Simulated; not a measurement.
# Atoms in TiO₂

TiO₂ (space group I4/m, No. 87); a = 8.665 Å and c = 3.761 Å. Cell and atoms were relaxed with PBEsol.

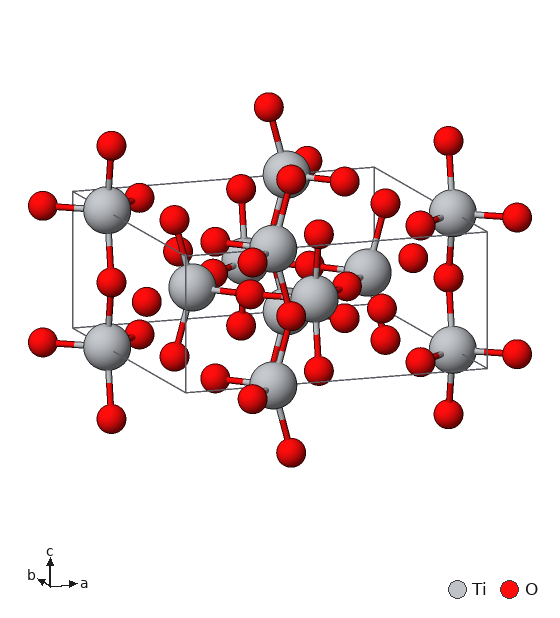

Thin lines mark the conventional cell. Atoms beyond the cell are drawn where they complete the neighbours of those inside.

Each Ti has four O neighbours, two at 1.78–1.82 Å and two at 1.94 Å. Each O is bound to two Ti. The bonds drawn link the atoms into chains.

With 8 formula units in a cell of 282.4 Å³ the density is 3.76 g/cm³. TiO₂ normally takes another structure (P4₂/mnm).

Cost of the run (cell relaxation, PBEsol, TiO2, 12 atoms, k-mesh 8×8×8, cutoff 600 eV): 5.5 min of wall time on 4 threads of Arm Neoverse V1, shared host.
